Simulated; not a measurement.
# A hop: Be_i in K₂PdCl₄

A Be interstitial in K₂PdCl₄ (P4/mmm), in a supercell of 42 atoms. A path for a Be atom between two relaxed sites was found by the nudged elastic band method with three images, the highest of which climbs to the saddle (PBEsol). Points are images; the line only guides the eye.

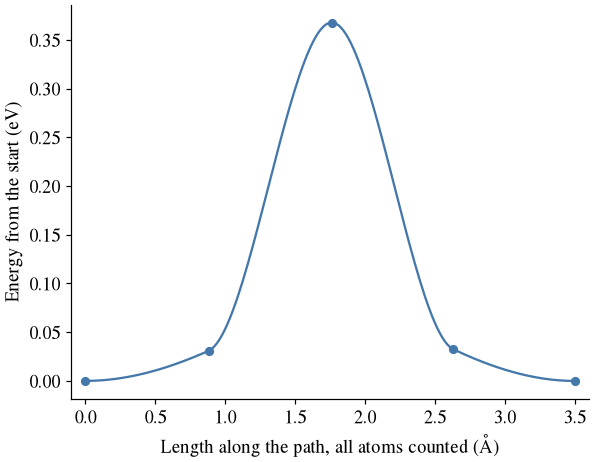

The barrier is 0.37 eV, the same both ways to within 0.01 eV. At the highest image the moving Be atom is 2.14 Å from its nearest neighbour, a Cl atom, against 1.93 Å at the start. With an assumed attempt frequency of 10¹³ per second, that means about 8.1 × 10⁹ hops per second at 600 K. The host's structure is taken as given; whether K₂PdCl₄ has it at room conditions isn't tested.

Values given without a source come from calculations.

Cost of the run (nudged elastic band, PBEsol, K12BePd6Cl24, 43 atoms, k-mesh 1×1×1, cutoff 420 eV): 3.4 min of wall time on 4 threads of Arm Neoverse V2, shared host.
